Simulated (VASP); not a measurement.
# Band structure of CdF₂

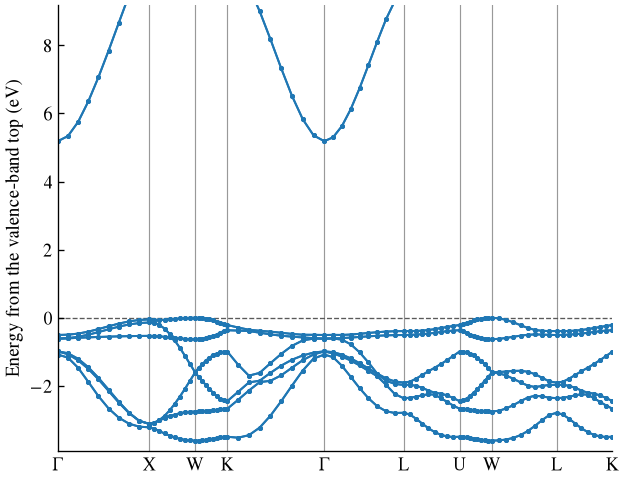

CdF₂ in the cubic space group Fm3̄m, a = 5.388 Å. The plot shows bands computed with HSE06 and spin–orbit coupling in VASP (a plane-wave cutoff of 460 eV and 5 × 5 × 5 k-points). Dots are the computed points. Zero is the top of the valence band.

Along this path the valence-band top lies at W and the conduction-band bottom at Γ. The gap between them is 5.19 eV and indirect; the smallest vertical gap is 5.69 eV, at Γ. The uppermost set of filled bands, six in number, spans 3.6 eV on these lines.

| point | highest filled (eV) | lowest empty (eV) | difference (eV) |
| --- | --- | --- | --- |
| Γ | −0.51 | 5.19 | 5.69 |
| X | −0.05 | 10.47 | 10.51 |
| W | 0.00 | 10.54 | 10.54 |
| K | −0.21 | 10.41 | 10.63 |
| L | −0.39 | 9.53 | 9.92 |
| U | −0.21 | 10.41 | 10.63 |

Some of these levels lie outside the frame of the plot.

Run time: 39 min on 4 MPI ranks of Intel Xeon 6975P-C (Granite Rapids), shared host (VASP, SCF and bands, HSE06, spin-orbit, CdF2, 3 atoms, k-mesh 5×5×5, cutoff 460 eV).
